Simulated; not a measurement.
# Cu₂O: states at the band edges and the Seebeck coefficient

Cuprite (Cu₂O) (space group Pn3̄m, No. 224), a = 4.260 Å. Bands from the unnamed code (r²SCAN and spin–orbit coupling, 8 × 8 × 8 k-points) were interpolated to a fine mesh. Transport follows from them with one relaxation time τ for all states and with bands that stay as they are when carriers are added. The cell is the measured one.

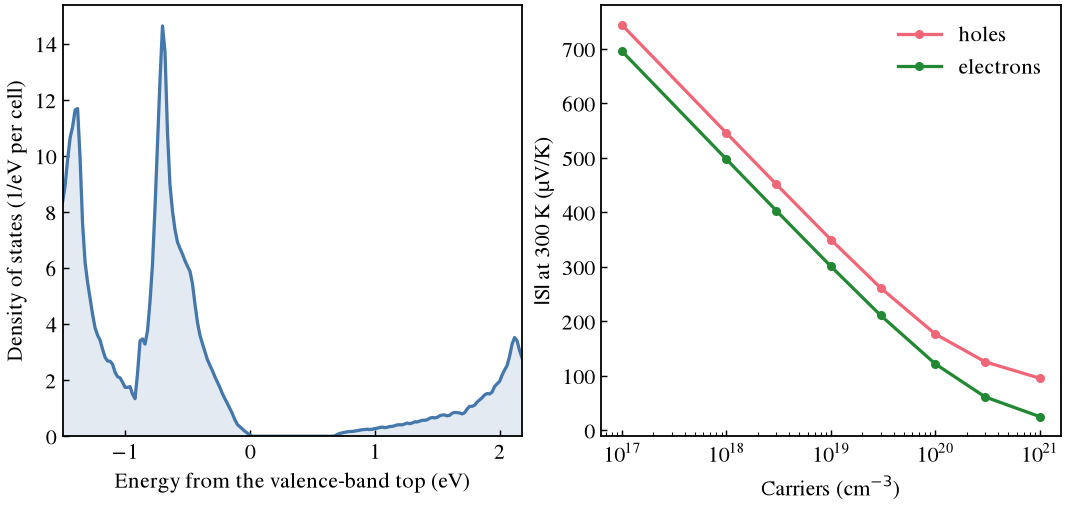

The computed gap is 0.68 eV; gaps from r²SCAN are as a rule too small. Within 0.3 eV of the edges of the gap the cell has 0.29 states below and 0.053 above, both spins counted. Where an edge holds more states, the same number of carriers leaves the Fermi level further out of the band, so |S| is larger for holes: 177 against 122 µV/K for electrons at 10²⁰ cm⁻³. The gap of these bands, 0.68 eV, lies far below the measured one of about 2.17 eV, so the shape of the band edges is in doubt too.

Wall times in the study that this comes from, which may hold more runs than are used here (unnamed code, r2SCAN, spin-orbit, Cu2O, 6 atoms, k-mesh 8×8×8, cutoff 500 eV), all on 4 threads of Arm Neoverse V2, shared host:

| run | dense mesh | wall time |
| --- | --- | --- |
| SCF | – | 31 s |
| SCF, dense-mesh levels and bands, from a saved state | 8×8×8 | 73 s |
| SCF and states at listed k-points, from a saved state | – | 2.6 min |
